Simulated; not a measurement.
## Single-point calculation, with input and output: LaBi

LaBi (Fm-3m, 2 atoms in the cell), computed with DFT, PBEsol, PAW with the program's default frozen-core files, scalar-relativistic; levels and slopes on a fine mesh, independent-particle optical spectra, no spin polarisation.

The structure derives from an entry of the Crystallography Open Database. It belongs to a series of runs on one base structure; here: PAW files in place of LAPW.

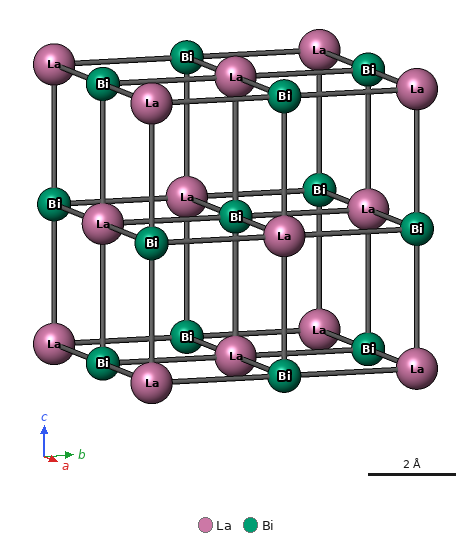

*The structure as given in the input (ball-and-stick view of the cell 4 times as large as that of the calculation, set on its symmetry axes, seen slightly off an axis).*

Near neighbours in the crystal (not all of them lie inside the picture): La has 6 Bi at 3.28 Å; Bi has 6 La at 3.28 Å.

**Results in brief**

| quantity | value |
| --- | --- |
| outcome | converged |
| space group (tolerance 0.01 Å) | Fm-3m (225) |
| electrons treated | 26 |
| free energy | −18405.4052 eV |
| Fermi energy | 10.209 eV |
| pressure | 0.00 GPa |
| largest force (length of the vector) | under 0.001 eV/Å |
| hardware | 1 thread of Intel Xeon (Sapphire Rapids), 64 GiB of memory available, shared host |
| wall time | 2.2 min |
| peak memory | 1.8 GiB |

**Remarks**

The program warns: the optical spectrum is taken on partly filled bands. Spin–orbit coupling is left out, which matters for Bi.

**The input**
```yaml
crystal:
  lattice:
    - [0.0, 3.27840144711, 3.27840144711]
    - [3.27840144711, 0.0, 3.27840144711]
    - [3.27840144711, 3.27840144711, 0.0]
  atoms:
    - { symbol: La, position: [0.0, 0.0, 0.0] }
    - { symbol: Bi, position: [0.5, 0.5, 0.5] }
kpoints:
  mp_grid: { grid: [10, 10, 10] }
scf:
  occupations: { method: fermi_dirac, width: 0.08 }
hamiltonian:
  xc: pbesol
  pseudopotentials: { kind: paw }
output:
  forces: true
  stress: true
  eigenvalues: true
  eigenstates:
    nscf_kmesh: { grid: [16, 16, 16] }
    de_dk: true
    e_range: [-14, 14]
  optics:
    e_range: [0, 30]
    de: 0.2
    sigma: 0.2
    bands: { spectra_wanted_up_to: 30 }
    nscf_kmesh: { grid: [16, 16, 16] }
    drude_damping: 0.05
checkpoint:
  write: ck
  write_wavefunctions: false
```

Launch command:
```bash
dft run input.yaml --threads 1 --pin off --max-ram 3072MiB --backend cpu --events-out ev --progress --plain --runs-dir out
```

**The program's output**
```
Engine: dft, x86_64-unknown-linux-gnu
Pseudopotentials: kind: paw
Pseudopotential: La, paw, valence charge 11, recommended cutoff 420 eV (normal), La.paw
Pseudopotential: Bi, paw, valence charge 15, recommended cutoff 420 eV (normal), Bi.paw
Functional definition: PBEsol
  exchange = pbesol_x
  correlation = pbesol_c
Crystal: 2 atoms, lattice volume = 70.472 Å³
Basis set: ecut = 420 eV, 1411 PW (Γ), exchange–correlation on 64×64×64 points (8 copies of the dense FFT grid, shifted against one another)
Bands: 17, of which v1, the nominal top of the filled ones, is band 13 counted from 1 (12 counted from 0)
Symmetry: 48 space group operations
Space group: Fm-3m (ITA 225), of the structure as read, at distance tolerance 4.1e-5 Å
k-points: 47 of 1000
Non-local potential: La, projectors of the file, l = 0: 3, l = 1: 2, l = 2: 2, l = 3: 3
Non-local potential: Bi, projectors of the file, l = 0: 2, l = 1: 2, l = 2: 2, l = 3: 2
PAW form: soft (Blöchl's): semilocal exchange-correlation on the pseudo side does not see the compensation charge
PAW frozen core: La, regenerated for the run's functional, and the local potential with it (the file was generated under x = pbe(κ = 0.804, μ = 0.2195149727645171), c = pbe(β = 0.06672455060314922))
PAW frozen core: Bi, regenerated for the run's functional, and the local potential with it (the file was generated under x = pbe(κ = 0.804, μ = 0.2195149727645171), c = pbe(β = 0.06672455060314922))
PAW one-centre angular grid: La, 590 points (default); XC on 64 Gauss nodes
PAW one-centre angular grid: Bi, 590 points (default); XC on 64 Gauss nodes
Initial density: superposition of atomic densities (neutral atoms: chi_scale 0, normalization atom), corrected by the library's trained network
Initial wavefunctions: pseudopotential atomic-orbital guess
Functional: x = pbesol(κ = 0.804, μ = 0.12345679012345678), c = pbesol(β = 0.046)
SCF iter   1: F=—  HF=-18405.405676 eV  |F-HF|=—  |Δ(HF+E_count)|=         —  Δρ=1.83e-3  dr2=3.93e-3  ethr=1.77e-3  ⟨swp⟩=4.1  Hψ=3366  notcnv=0
preconditioner: auto → Kerker (q_TF=auto, 2.311 Å⁻¹)  [metal: Δε(μ)=0.053 eV  Ē_g=16.038 eV  σ=0.080 eV  W_gap=0.16  n_scr=14 (ndim 8)  ℏωp=21.7 eV  f_vac=0.000  D(μ)=0.29/eV (n_scr^D=0)]
SCF iter   2: F=—  HF=-18405.405522 eV  |F-HF|=—  |Δ(HF+E_count)|=   1.54e-4  Δρ=1.10e-3  dr2=1.44e-3  ethr=1.51e-5  ⟨swp⟩=2.0  Hψ=1976  notcnv=0
SCF iter   3: F=—  HF=-18405.405259 eV  |F-HF|=—  |Δ(HF+E_count)|=   2.63e-4  Δρ=3.30e-4  dr2=1.40e-4  ethr=5.53e-6  ⟨swp⟩=3.0  Hψ=1448  notcnv=0
SCF iter   4: F=—  HF=-18405.405232 eV  |F-HF|=—  |Δ(HF+E_count)|=   2.70e-5  Δρ=1.12e-4  dr2=1.43e-5  ethr=5.37e-7  ⟨swp⟩=3.0  Hψ=1447  notcnv=0
SCF iter   5: F=—  HF=-18405.405232 eV  |F-HF|=—  |Δ(HF+E_count)|=   7.51e-7  Δρ=3.66e-5  dr2=1.07e-6  ethr=5.50e-8  ⟨swp⟩=2.8  Hψ=1254  notcnv=0
SCF iter   6: F=—  HF=-18405.405230 eV  |F-HF|=—  |Δ(HF+E_count)|=   1.89e-6  Δρ=8.72e-6  dr2=5.83e-8  ethr=4.13e-9  ⟨swp⟩=2.2  Hψ=1350  notcnv=0
SCF iter   7: F=—  HF=-18405.405230 eV  |F-HF|=—  |Δ(HF+E_count)|=   3.99e-8  Δρ=2.22e-6  dr2=5.17e-9  ethr=2.24e-10  ⟨swp⟩=2.0  Hψ=968  notcnv=0
SCF iter   8: F=—  HF=-18405.405230 eV  |F-HF|=—  |Δ(HF+E_count)|=  4.95e-10  Δρ=3.03e-7  dr2=9.78e-11  ethr=1.99e-11  ⟨swp⟩=2.3  Hψ=1119  notcnv=0
SCF iter   9: F=-18405.405230 eV  HF=-18405.405230 eV  |F-HF|=1.09e-11  |Δ(HF+E_count)|=  3.64e-12  Δρ=4.95e-8  dr2=1.70e-12  ethr=1.00e-12  ⟨swp⟩=7.3  Hψ=4418  notcnv=0
SCF 1 converged in 9 iterations: F = -18405.405230 eV  dr2 = 1.70e-12
  greatest PAW one-centre occupation: 0.986 electrons in one spin orbital (limit 2), on the Bi atom at site 1 (counted from 0), in its partial waves of l = 2
NSCF: frozen V_eff on 145 k-points
Optics k sum: 0 of 145 k-points
Optics k sum: 8 of 145 k-points
Optics k sum: 15 of 145 k-points
Optics k sum: 22 of 145 k-points
Optics k sum: 29 of 145 k-points
Optics k sum: 37 of 145 k-points
Optics k sum: 44 of 145 k-points
Optics k sum: 51 of 145 k-points
Optics k sum: 58 of 145 k-points
Optics k sum: 66 of 145 k-points
Optics k sum: 73 of 145 k-points
Optics k sum: 80 of 145 k-points
Optics k sum: 87 of 145 k-points
Optics k sum: 95 of 145 k-points
Optics k sum: 102 of 145 k-points
Optics k sum: 109 of 145 k-points
Optics k sum: 116 of 145 k-points
Optics k sum: 124 of 145 k-points
Optics k sum: 131 of 145 k-points
Optics k sum: 138 of 145 k-points
Optics k sum: 145 of 145 k-points
Optics k sum: 0 of 145 k-points
Optics k sum: 8 of 145 k-points
Optics k sum: 15 of 145 k-points
Optics k sum: 22 of 145 k-points
Optics k sum: 29 of 145 k-points
Optics k sum: 37 of 145 k-points
Optics k sum: 44 of 145 k-points
Optics k sum: 51 of 145 k-points
Optics k sum: 58 of 145 k-points
Optics k sum: 66 of 145 k-points
Optics k sum: 73 of 145 k-points
Optics k sum: 80 of 145 k-points
Optics k sum: 87 of 145 k-points
Optics k sum: 95 of 145 k-points
Optics k sum: 102 of 145 k-points
Optics k sum: 109 of 145 k-points
Optics k sum: 116 of 145 k-points
Optics k sum: 124 of 145 k-points
Optics k sum: 131 of 145 k-points
Optics k sum: 138 of 145 k-points
Optics k sum: 145 of 145 k-points
Optics k sum: 0 of 145 k-points
Optics k sum: 8 of 145 k-points
Optics k sum: 15 of 145 k-points
Optics k sum: 22 of 145 k-points
Optics k sum: 29 of 145 k-points
Optics k sum: 37 of 145 k-points
Optics k sum: 44 of 145 k-points
Optics k sum: 51 of 145 k-points
Optics k sum: 58 of 145 k-points
Optics k sum: 66 of 145 k-points
Optics k sum: 73 of 145 k-points
Optics k sum: 80 of 145 k-points
Optics k sum: 87 of 145 k-points
Optics k sum: 95 of 145 k-points
Optics k sum: 102 of 145 k-points
Optics k sum: 109 of 145 k-points
Optics k sum: 116 of 145 k-points
Optics k sum: 124 of 145 k-points
Optics k sum: 131 of 145 k-points
Optics k sum: 138 of 145 k-points
Optics k sum: 145 of 145 k-points
NSCF: frozen V_eff on 145 k-points
output.optics: what the bands over the 71 summed would add to eps1, eps2 and the energy-loss function is held between a lower and an upper bound (5 Lanczos steps). eps1, eps2 and their loss function (loss_summed_bands) are given on every row as the summed bands alone make them. Along an axis, on a row where the two bounds hold the loss function to about 1 % of the greater of itself and 0.5 % of |1/eps|, its cell (loss_completed) is given, with the completed eps1 and eps2 that it is formed of (a cell that is left empty reads nan in the table and null in the record). The two bounds hold it so along every axis on all 150 rows up to 30.000 eV. The run works to bound the rows up to 30.000 eV and no higher ones: a peak of the loss function over that energy may be left empty with no warning. To have the run work for it, set output.optics.bands.spectra_wanted_up_to to a higher energy. perfect_screening_sum, loss_f_sum_n_eff and, beside carriers, perfect_screening_limit are those of loss_summed_bands: over the bounded function the two sums would run over rows that are not all bounded, and lack what the bands left out lay past the top of the energy grid. Bounded is said of the bands left out alone, which are those that the basis at basis.ecutwfc holds: it says nothing of that cutoff, of the k-point mesh, of what the sum inside its cells errs by (eps2_relative_error), of the factors of all_electron_strengths, nor of how far the SCF is converged. The bands left out are taken at the k-points, and what their mean over the points' cells stands off that by is in neither bound: the run's estimate of it, which the test of a row counts in, is 0.02 % of |eps| at the most among the values given; where the mean stood off by over 0.5 % the points' spread read 0.1 to 3 times that
SCF converged after 9 iterations
Free energy (F): -18405.405230 eV
Harris-Foulkes:  -18405.405230 eV  (|F-HF|=1.09e-11)
Internal energy: -18405.398695 eV  (E = F + TS)
E sigma→0 (E₀):  -18405.401962 eV
Entropy (-TS):   -0.006535 eV (-3.268 meV/atom)
Fermi energy:    10.209374 eV
--- Per-component energies (eV) ---
  E_band       = -143.863212
  E_kinetic    = 496.324654
  E_local      = -1936.355414  (includes V_loc(G=0)·N_el)
  E_nonlocal   = 656.781906
  E_hartree    = 641.751009
  E_xc         = -288.022625
  E_vxc        = -290.867435  (∫ρ·V_xc dr)
  E_paw        = -15839.322925  (= ΣΔE_a)
  E_vpaw       = -353.248462  (= ΣTr[D̂ρ^β])
  E_aug_tail   = -0.000475  (compensation charges beyond the density's cutoff)
  E_ewald      = -2136.814087
  E_core_change = 0.259262  (= ΣΔE_core)
  E_smearing   = -0.006535  (= −TS)
  E_closure    = 0.000000  (closes the sum)
  Σ components = -18405.405230   (vs F -18405.405230, Δ=0.00e0)
--- Forces (eV/Å), atoms counted from 1 ---
  atom   1  La    -0.00000000     0.00000000     0.00000000
  atom   2  Bi     0.00000000    -0.00000000    -0.00000000
  max |Σ_I F_I| component: 1.33e-28 eV/Å
--- Stress (GPa, compression-positive) ---
       -0.000734      -0.000000      -0.000000
       -0.000000      -0.000734       0.000000
       -0.000000       0.000000      -0.000734
  P = ⅓ Tr σ = -0.0007 GPa (-0.007 kbar)
--- Band table (eV; the first three rows and the last of 47) ---
  k-point 0: bands = ["-22.4788", "-11.4672", "-11.4672", "-11.4138", "-11.4138", "-11.4138", "-6.0970", "-6.0970", "-6.0970", "-0.3107", "10.4362", "10.4362", "10.4362", "11.3973", "11.3973", "11.3973", "11.9305"]
  k-point 1: bands = ["-22.4771", "-11.4690", "-11.4690", "-11.4138", "-11.4133", "-11.4133", "-6.1342", "-6.0933", "-6.0933", "-0.2152", "9.7776", "10.0928", "10.0928", "11.4096", "11.5082", "11.5082", "12.0402"]
  k-point 2: bands = ["-22.4729", "-11.4738", "-11.4738", "-11.4137", "-11.4117", "-11.4117", "-6.2280", "-6.0839", "-6.0839", "0.0397", "8.6951", "9.4908", "9.4908", "11.4161", "11.7344", "11.7344", "12.1749"]
  k-point 46: bands = ["-22.4587", "-11.4756", "-11.4557", "-11.4129", "-11.4079", "-11.4019", "-6.2750", "-6.2330", "-6.1891", "0.3441", "8.5044", "8.6448", "8.8453", "11.5055", "11.9363", "12.1356", "12.1534"]
--- Fermi surface from the table of eigenstates, both spin states counted (twice the sheets' area in a run without spin) ---
  How far the three rows differ hints at the mesh's error and does not bound it.
  reading                E - E_F (eV)   area (Å⁻²)  resistivity times mean free path along x, y, z (Ω·m²), under one mean free path over the surface
  by tetrahedra                0.0092        2.691  1.1362e-14  1.1362e-14  1.1362e-14
  by the states' slopes        0.0023        3.171  9.6397e-15  9.6397e-15  9.6397e-15
  on every second point        0.0245        1.036  2.9507e-14  2.9507e-14  2.9507e-14
```
